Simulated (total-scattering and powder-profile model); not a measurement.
# Sr₃Ru₂O₇: G(r) from the crystal structure

Sr₃Ru₂O₇, tetragonal, space group I4/mmm (No. 139), with a = 3.890 Å and c = 20.552 Å. The reduced pair distribution function G(r) below was computed from this structure for X-rays, with data up to Q = 25 Å⁻¹.

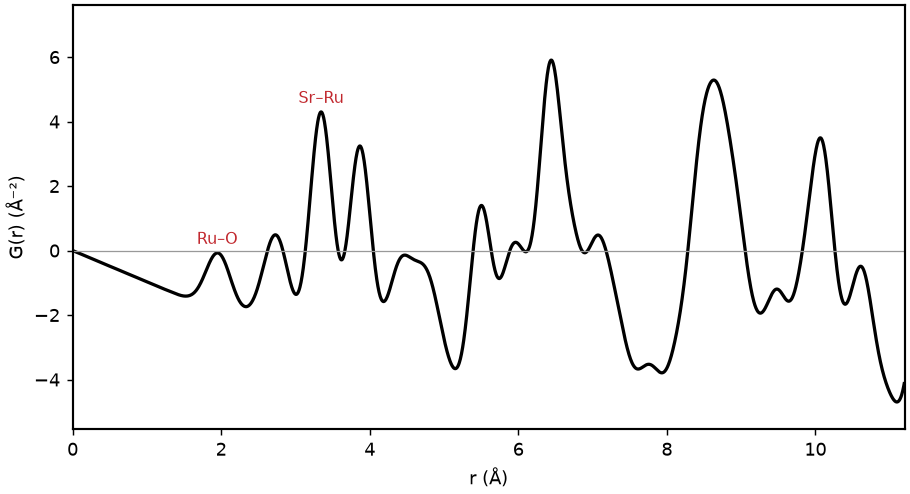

The first peak, at 1.95 Å, comes from Ru–O pairs: in the structure Ru has six O neighbours at 1.95 to 2.01 Å. Next come Sr–O pairs at 2.45 Å. With X-rays a pair counts by the product of its electrons: Ru–Ru weighs 30 times as much as O–O. Below the first distance there are no pairs, so G(r) falls along −4πρ₀r, here with ρ₀ = 0.077 atoms/Å³.

```
 pair  distance (Å)  neighbours per first atom
 Ru–O  1.95 to 2.01                          6
 Sr–O          2.45                        0.7
 Sr–O  2.68 to 2.77                        9.3
  O–O  2.75 to 2.82                        6.9
Sr–Ru  3.30 to 3.40                        5.3
  O–O          3.56                        1.1
Sr–Sr  3.81 to 3.89                          8
```
